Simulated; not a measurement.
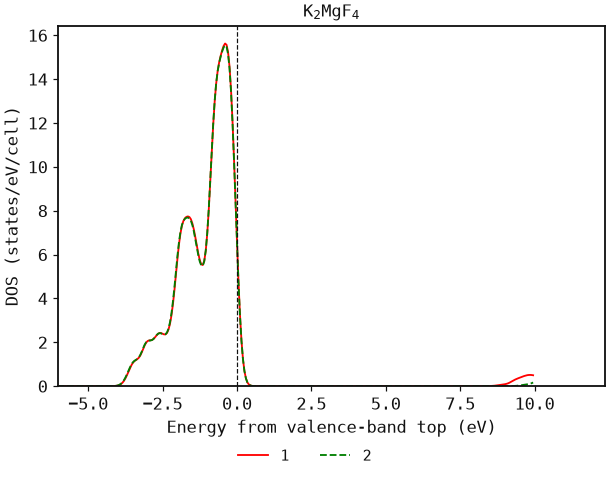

Total densities of states of K₂MgF₄, space group I4/mmm, 7 atoms in the cell, by two methods on the same cell. The curves are built from the levels of the k mesh with Gaussians 0.4 eV wide, which also blur the band edges. Each is counted from its own valence-band top.

**Which curve is which? The methods: HSE06, PBE0.**

1 is HSE06; 2 is PBE0. HSE06 gives a gap of 8.83 eV and PBE0 gives a gap of 9.61 eV.

Settings. HSE06: DFT, HSE06, plane waves, PAW, no spin polarisation, 6×6×6 k mesh, 420 eV cutoff. PBE0: DFT, PBE0, plane waves, PAW, no spin polarisation, 6×6×6 k mesh, 420 eV cutoff.

Time and hardware: of two timed runs behind this, the shorter needed 1.9 min of wall time and the longer 2.4 min, on 4 threads of Intel Xeon Platinum 8559C (Emerald Rapids). Shared hosts; development build.
